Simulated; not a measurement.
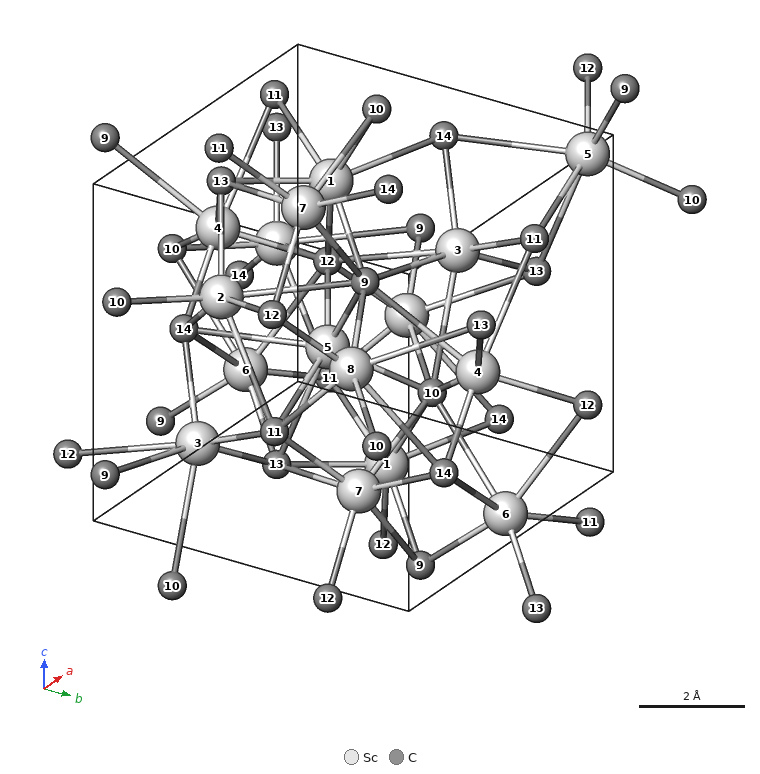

*The input geometry (ball-and-stick view of the cell 2 times as large as that of the calculation, set on its symmetry axes, seen at an oblique angle; bonded neighbours outside the cell are drawn too; atoms are numbered from 1 in the order of the input).*

Field-gradient calculation of Sc4C3 (part 1 of 2)

- system: Sc4C3 (14 atoms in the cell)
- method: DFT, r2SCAN, plane-wave PAW, default files, scalar-relativistic, frozen cores, no spin polarisation

The structure derives from a Materials Project entry. It belongs to a series of runs on one base structure; here: functional r2SCAN. Figures and captions count atoms from 1; the log counts them from 0 in places.

### Input file
```yaml
crystal:
  lattice:
    - [-3.6071976302, 3.6071976302, 3.6071976302]
    - [3.6071976302, -3.6071976302, 3.6071976302]
    - [3.6071976302, 3.6071976302, -3.6071976302]
  atoms:
    - { symbol: Sc, position: [0.09886851, 0.5, 0.0] }
    - { symbol: Sc, position: [0.5, 0.0, 0.59886851] }
    - { symbol: Sc, position: [0.40113149, 0.40113149, 0.40113149] }
    - { symbol: Sc, position: [0.0, 0.09886851, 0.5] }
    - { symbol: Sc, position: [0.90113149, 0.90113149, 0.90113149] }
    - { symbol: Sc, position: [0.0, 0.59886851, 0.5] }
    - { symbol: Sc, position: [0.59886851, 0.5, 0.0] }
    - { symbol: Sc, position: [0.5, 0.0, 0.09886851] }
    - { symbol: C, position: [0.875, 0.25, 0.125] }
    - { symbol: C, position: [0.125, 0.875, 0.25] }
    - { symbol: C, position: [0.375, 0.625, 0.75] }
    - { symbol: C, position: [0.25, 0.125, 0.875] }
    - { symbol: C, position: [0.75, 0.375, 0.625] }
    - { symbol: C, position: [0.625, 0.75, 0.375] }
kpoints:
  mp_grid: { grid: [6, 6, 6] }
scf:
  occupations: { method: fermi_dirac, width: 0.02 }
hamiltonian:
  xc: r2scan
  pseudopotentials: { kind: paw, frozen_core: stored }
output:
  forces: true
  stress: true
  populations: true
  efg: { quadrupole_moments_barn: { Sc: -0.22 } }
  write_density: true
  write_potential: true
  elf: true
  volumetric_format: npy
```

Launch command:
```bash
dft run input.yaml --threads 1 --pin off --max-ram 3072MiB --backend cpu --events-out ev --progress --plain --runs-dir out
```

### The program's output
```
Engine: dft, x86_64-unknown-linux-gnu
Pseudopotentials: kind: paw
Pseudopotential: Sc, paw, valence charge 11, recommended cutoff 500 eV (meta_gga), Sc.paw
Pseudopotential: C, paw, valence charge 4, recommended cutoff 500 eV (meta_gga), C.paw
Functional definition: r2SCAN
  parameter k0 = 0.174
  parameter k1 = 0.065
  parameter a1 = 4.9479
  exchange = r2scan_x(k0 = k0, k1 = k1, a1 = a1)
  correlation = r2scan_c
Crystal: 14 atoms, lattice volume = 187.746 Å³
Basis set: ecut = 500 eV, 4753 PW (Γ), exchange–correlation on 192×192×192 points (64 copies of the dense FFT grid, shifted against one another)
Bands: 70, of which v1, the nominal top of the filled ones, is band 56 counted from 1 (55 counted from 0)
Symmetry: 24 space group operations
Space group: I-43d (ITA 220), of the structure as read, at distance tolerance 5.7e-5 Å
k-points: 16 of 216 (time reversal used)
Non-local potential: Sc, projectors of the file, l = 0: 3, l = 1: 2, l = 2: 3, l = 3: 1
Non-local potential: C, projectors of the file, l = 0: 2, l = 1: 2, l = 2: 1
PAW form: soft (Blöchl's): semilocal exchange-correlation on the pseudo side does not see the compensation charge
PAW frozen core: Sc, as the file was generated: the input asks for it (`frozen_core: stored`)
PAW frozen core: C, as the file was generated: the input asks for it (`frozen_core: stored`)
PAW one-centre angular grid: Sc, 590 points (default); XC on 160 Gauss nodes
PAW one-centre angular grid: C, 302 points (default); XC on 239 of its mesh's 2573 points in the sphere
Initial density: superposition of atomic densities (neutral atoms: chi_scale 0, normalization atom), corrected by the library's trained network
Initial wavefunctions: pseudopotential atomic-orbital guess
Functional: x = r2scan, c = r2scan; τ floored in thin density (d = 2e-4 eV/Å³)
SCF iter   1: F=—  HF=-18643.488546 eV  |F-HF|=—  |Δ(HF+E_count)|=         —  Δρ=1.51e-2  dr2=5.97e-1  dr2_τ=6.79e-1  ethr=1.77e-3  ⟨swp⟩=5.0  Hψ=4308  notcnv=0  defer=6
preconditioner: auto → Resta (q_TF=auto, 2.503 Å⁻¹)  ε∞=9.2  [insulator: Δε(μ)=0.678 eV  Ē_g=6.573 eV  σ=0.020 eV  W_gap=1.00  n_scr=54 (ndim 8)  ℏωp=18.8 eV  f_vac=0.000  D(μ)=0.00/eV (n_scr^D=0)  ε∞_Penn≈9.2]
SCF iter   2: F=—  HF=-18643.861843 eV  |F-HF|=—  |Δ(HF+E_count)|=   3.73e-1  Δρ=5.47e-3  dr2=4.63e-2  dr2_τ=1.00e-2  ethr=5.33e-4  ⟨swp⟩=2.0  Hψ=1782  notcnv=0  defer=122
SCF iter   3: F=—  HF=-18643.866328 eV  |F-HF|=—  |Δ(HF+E_count)|=   4.49e-3  Δρ=2.68e-3  dr2=7.30e-3  dr2_τ=4.66e-4  ethr=4.13e-5  ⟨swp⟩=2.0  Hψ=1388  notcnv=0  defer=122
SCF iter   4: F=—  HF=-18643.869849 eV  |F-HF|=—  |Δ(HF+E_count)|=   3.52e-3  Δρ=5.26e-4  dr2=8.43e-4  dr2_τ=2.58e-5  ethr=6.52e-6  ⟨swp⟩=2.0  Hψ=1401  notcnv=0  defer=122
SCF iter   5: F=—  HF=-18643.870017 eV  |F-HF|=—  |Δ(HF+E_count)|=   1.68e-4  Δρ=1.50e-4  dr2=5.46e-5  dr2_τ=5.89e-6  ethr=7.52e-7  ⟨swp⟩=2.0  Hψ=1382  notcnv=0  defer=122
SCF iter   6: F=—  HF=-18643.869830 eV  |F-HF|=—  |Δ(HF+E_count)|=   1.87e-4  Δρ=6.41e-5  dr2=1.10e-5  dr2_τ=1.73e-7  ethr=4.87e-8  ⟨swp⟩=2.0  Hψ=1340  notcnv=0  defer=122
SCF iter   7: F=—  HF=-18643.869831 eV  |F-HF|=—  |Δ(HF+E_count)|=   6.75e-7  Δρ=8.20e-6  dr2=1.43e-7  dr2_τ=3.46e-9  ethr=9.78e-9  ⟨swp⟩=2.0  Hψ=1372  notcnv=0  defer=122
SCF iter   8: F=-18643.869831 eV  HF=-18643.869831 eV  |F-HF|=2.34e-9  |Δ(HF+E_count)|=   1.50e-7  Δρ=2.15e-6  dr2=7.47e-9  dr2_τ=5.35e-10  ethr=8.93e-11  ⟨swp⟩=14.4  Hψ=7023  notcnv=0
SCF 1 converged in 8 iterations: F = -18643.869831 eV  dr2 = 7.47e-9
  greatest PAW one-centre occupation: 0.998 electrons in one spin orbital (limit 2), on the Sc atom at site 2 (counted from 0), in its partial waves of l = 0
SCF converged after 8 iterations
Free energy (F): -18643.869831 eV
Harris-Foulkes:  -18643.869831 eV  (|F-HF|=2.34e-9)
Internal energy: -18643.869831 eV  (E = F + TS)
E sigma→0 (E₀):  -18643.869831 eV
Fermi energy:    12.404926 eV
--- Per-component energies (eV) ---
  E_band       = -1034.736746
  E_kinetic    = 2627.954514
  E_local      = -6027.813956  (includes V_loc(G=0)·N_el)
  E_nonlocal   = 798.652668
  E_hartree    = 2008.190660
  E_xc         = -1098.559068
  E_vxc        = -1540.885610  (∫ρ·V_xc dr)
  E_paw        = -8311.586349  (= ΣΔE_a)
  E_vpaw       = -1003.651516  (= ΣTr[D̂ρ^β])
  E_aug_tail   = 0.000064  (compensation charges beyond the density's cutoff)
  E_vtau       = 94.625936  (kinetic-family band-sum trace: ∫τ·v_τ [+ j·A + Jᵃ·Aᵃ] dr)
  E_ewald      = -8640.708364
  E_smearing   = -0.000000  (= −TS)
  E_closure    = -0.000000  (closes the sum)
  Σ components = -18643.869831   (vs F -18643.869831, Δ=0.00e0)
--- Forces (eV/Å), atoms counted from 1 ---
  atom   1  Sc     0.03311085    -0.03311085    -0.03311085
  atom   2  Sc    -0.03311085    -0.03311085     0.03311085
  atom   3  Sc     0.03311085     0.03311085     0.03311085
  atom   4  Sc    -0.03311085     0.03311085    -0.03311085
  atom   5  Sc     0.03311085     0.03311085     0.03311085
  atom   6  Sc    -0.03311085     0.03311085    -0.03311085
  atom   7  Sc     0.03311085    -0.03311085    -0.03311085
  atom   8  Sc    -0.03311085    -0.03311085     0.03311085
  atom   9  C      0.00000000     0.00000000     0.00000000
  atom  10  C      0.00000000    -0.00000000     0.00000000
  atom  11  C      0.00000000     0.00000000    -0.00000000
  atom  12  C      0.00000000     0.00000000    -0.00000000
  atom  13  C     -0.00000000    -0.00000000    -0.00000000
  atom  14  C     -0.00000000     0.00000000     0.00000000
  max |Σ_I F_I| component: 2.66e-17 eV/Å
--- Stress (GPa, compression-positive) ---
       -0.928295      -0.000000      -0.000000
        0.000000      -0.928295      -0.000000
       -0.000000       0.000000      -0.928295
  P = ⅓ Tr σ = -0.9283 GPa (-9.283 kbar)
--- PAW observables at the nuclei: V_zz in 10²¹ V/m², potentials from the cell's mean, atoms counted from 1 ---
  atom   1  Sc V_zz =    +1.435806   η = 0.0000   by run symmetry: allowed   C_q = -7.6379 MHz
            electrostatic potential = -2371.335905 V   contact ρ = none
  atom   2  Sc V_zz =    +1.435806   η = 0.0000   by run symmetry: allowed   C_q = -7.6379 MHz
            electrostatic potential = -2371.335905 V   contact ρ = none
  atom   3  Sc V_zz =    +1.435806   η = 0.0000   by run symmetry: allowed   C_q = -7.6379 MHz
            electrostatic potential = -2371.335905 V   contact ρ = none
  atom   4  Sc V_zz =    +1.435806   η = 0.0000   by run symmetry: allowed   C_q = -7.6379 MHz
            electrostatic potential = -2371.335905 V   contact ρ = none
  atom   5  Sc V_zz =    +1.435806   η = 0.0000   by run symmetry: allowed   C_q = -7.6379 MHz
            electrostatic potential = -2371.335905 V   contact ρ = none
  atom   6  Sc V_zz =    +1.435806   η = 0.0000   by run symmetry: allowed   C_q = -7.6379 MHz
            electrostatic potential = -2371.335905 V   contact ρ = none
  atom   7  Sc V_zz =    +1.435806   η = 0.0000   by run symmetry: allowed   C_q = -7.6379 MHz
            electrostatic potential = -2371.335905 V   contact ρ = none
  atom   8  Sc V_zz =    +1.435806   η = 0.0000   by run symmetry: allowed   C_q = -7.6379 MHz
            electrostatic potential = -2371.335905 V   contact ρ = none
  atom   9  C  V_zz =    +2.252573   η = 0.0000   by run symmetry: allowed
            electrostatic potential = -419.477653 V   contact ρ = none
  atom  10  C  V_zz =    +2.252573   η = 0.0000   by run symmetry: allowed
            electrostatic potential = -419.477653 V   contact ρ = none
  atom  11  C  V_zz =    +2.252573   η = 0.0000   by run symmetry: allowed
            electrostatic potential = -419.477653 V   contact ρ = none
  atom  12  C  V_zz =    +2.252573   η = 0.0000   by run symmetry: allowed
            electrostatic potential = -419.477653 V   contact ρ = none
  atom  13  C  V_zz =    +2.252573   η = 0.0000   by run symmetry: allowed
            electrostatic potential = -419.477653 V   contact ρ = none
  atom  14  C  V_zz =    +2.252573   η = 0.0000   by run symmetry: allowed
            electrostatic potential = -419.477653 V   contact ρ = none
--- Band table (eV; the first three rows and the last of 16) ---
  k-point 0: bands = ["-38.9047", "-38.8069", "-38.8034", "-38.8034", "-38.8034", "-38.7896", "-38.7896", "-38.7896", "-16.8500", "-16.8500", "-16.8500", "-16.8480", "-16.8480", "-16.7926", "-16.5777", "-16.5777", "-16.5777", "-16.5006", "-16.5006", "-16.4719", "-16.4719", "-16.4719", "-16.4253", "-16.3744", "-16.3744", "-16.3744", "-16.3622", "-16.3622", "-16.3622", "-16.2919", "-16.2919", "-16.2919", "0.6977", "2.4200", "2.4200", "2.4200", "2.8168", "2.8168", "8.0343", "8.0343", "8.0343", "9.0756", "9.0756", "9.0756", "9.2528", "10.0470", "10.0470", "10.0470", "10.1211", "10.1211", "10.2525", "10.2525", "10.2525", "12.1138", "12.1138", "12.1138", "12.6883", "12.6883", "13.4464", "13.4772", "13.4772", "13.4772", "14.6049", "14.6049", "14.6049", "14.7919", "14.7919", "15.2139", "15.2139", "15.3671"]
  k-point 1: bands = ["-38.8986", "-38.8137", "-38.8104", "-38.8087", "-38.8020", "-38.7884", "-38.7846", "-38.7845", "-16.8503", "-16.8471", "-16.8310", "-16.8177", "-16.8148", "-16.7799", "-16.6364", "-16.5848", "-16.5769", "-16.5064", "-16.4929", "-16.4900", "-16.4791", "-16.4551", "-16.4328", "-16.3792", "-16.3740", "-16.3676", "-16.3622", "-16.3610", "-16.3548", "-16.3201", "-16.2958", "-16.2951", "0.8324", "2.3806", "2.4126", "2.4137", "2.7299", "2.7749", "7.9822", "8.0597", "8.2026", "8.6989", "9.2395", "9.2653", "9.6394", "9.9167", "9.9555", "10.0100", "10.0924", "10.1275", "10.2521", "10.3838", "10.4658", "11.4627", "11.5295", "11.7503", "12.8585", "13.1878", "13.3205", "13.5233", "13.7501", "13.9390", "14.3166", "14.4829", "14.4875", "14.7250", "14.9168", "15.0044", "15.0542", "15.3828"]
```

Run time: the run behind this (14 atoms in its input) took 35 s of wall time on one thread of Intel Xeon Platinum 8488C (Sapphire Rapids), with a peak memory of 0.92 GiB. The host was shared with other jobs. The program was a development build.
